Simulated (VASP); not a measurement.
# Bands of PbBiIO₂ along high-symmetry lines by LDA, PBEsol and r²SCAN

PbBiIO₂ (space group I4mm, No. 107), with a = 4.073 Å and c = 13.883 Å. The same cell and path were run with LDA, PBEsol and r²SCAN in VASP. Each set has its zero at its own valence-band top.

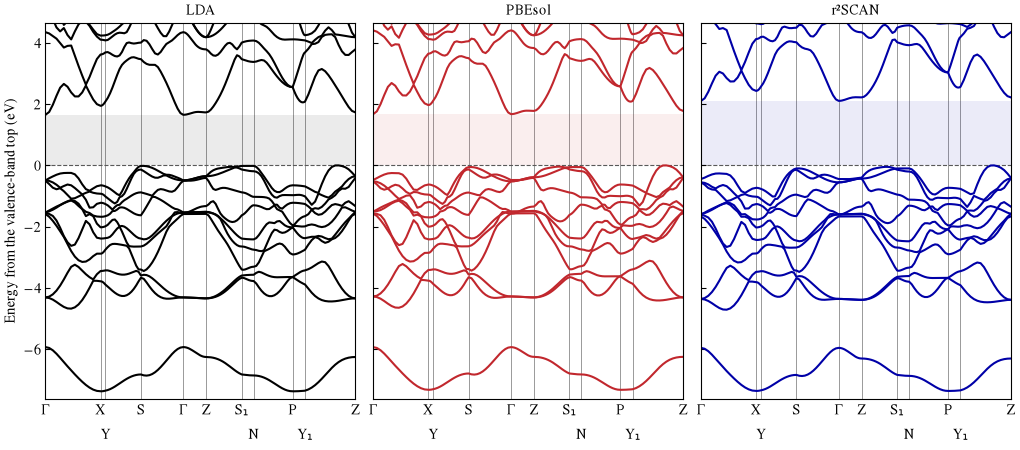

| functional | gap on the path (eV) | smallest vertical gap (eV) | valence top | conduction bottom |
| --- | --- | --- | --- | --- |
| LDA | 1.65 | 2.01 | between Z and Y₁ (about 33 % of the way from Z) | Γ |
| PBEsol | 1.67 | 2.08 | between Z and Y₁ (about 33 % of the way from Z) | Γ |
| r²SCAN | 2.11 | 2.52 | between Z and Y₁ (about 33 % of the way from Z) | Γ |

r²SCAN gives the widest gap on this path, 2.11 eV, and LDA the narrowest, 1.65 eV: 0.46 eV apart. Both band edges stay at the same points. Spin–orbit coupling is left out; with Bi and Pb in the crystal it would split and shift some of these bands, gaps included. Whether PbBiIO₂ takes this structure at room conditions isn't tested here.

Values given without a source come from calculations.

What the underlying runs cost (VASP, SCF and bands, BiPbIO2, 5 atoms, k-mesh 5×5×5, cutoff 520 eV), all on 8 MPI ranks of AMD EPYC 7R43 (Zen 3), shared host:

| level | wall time |
| --- | --- |
| LDA | 5.8 min |
| PBEsol | 5.9 min |
| r2SCAN | 24 min |
